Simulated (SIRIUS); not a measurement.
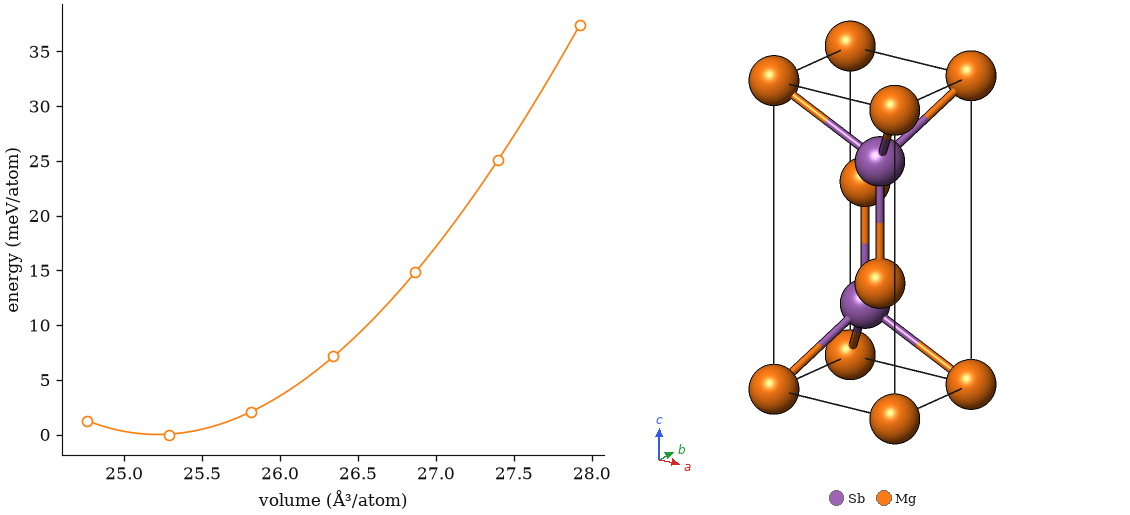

The plot gives the computed energy against volume for Mg₃Sb₂, space group P-3m1 (No. 164). The conventional cell is drawn beside the plot.

Cell as given: a = 4.582 Å, b = 4.582 Å, c = 7.244 Å, α = 90.00°, β = 90.00°, γ = 120.00°; 5 atoms.

Calculation (SIRIUS 7.12.0): all-electron LAPW DFT, no spin polarisation; energies at scaled volumes of the given cell, shape and fractions fixed, counted from the fit's minimum, third-order Birch-Murnaghan fit. Level: LDA.

```csv
setting,value
k mesh,7×7×4
occupations,Fermi–Dirac
smearing width,0.05 eV
potentials,all electron FP LAPW
program settings,"basis apw+lo standard, gk cutoff 3.41 1/bohr, pw cutoff 20 1/bohr"
```

> How stiff is the solid, and where is its volume at rest?

A third-order Birch–Murnaghan fit gives V0 = 25.21 Å³/atom, B0 = 48.5 GPa and B′ = 3.8.

Note: shape and atomic fractions are frozen while scaling, which makes layered, chain and framework solids too stiff.

The computed values:

| volume (Å³/atom) | energy (meV/atom) |
| --- | --- |
| 24.76 | 1.28 |
| 25.29 | 0.00 |
| 25.82 | 2.10 |
| 26.34 | 7.16 |
| 26.87 | 14.81 |
| 27.40 | 25.04 |
| 27.92 | 37.43 |

The LDA equation of state behind this (5 atoms in its input) took 11 min on 2 threads of Intel Xeon 6975P-C (Granite Rapids). The host was shared with other jobs, which can slow a run.
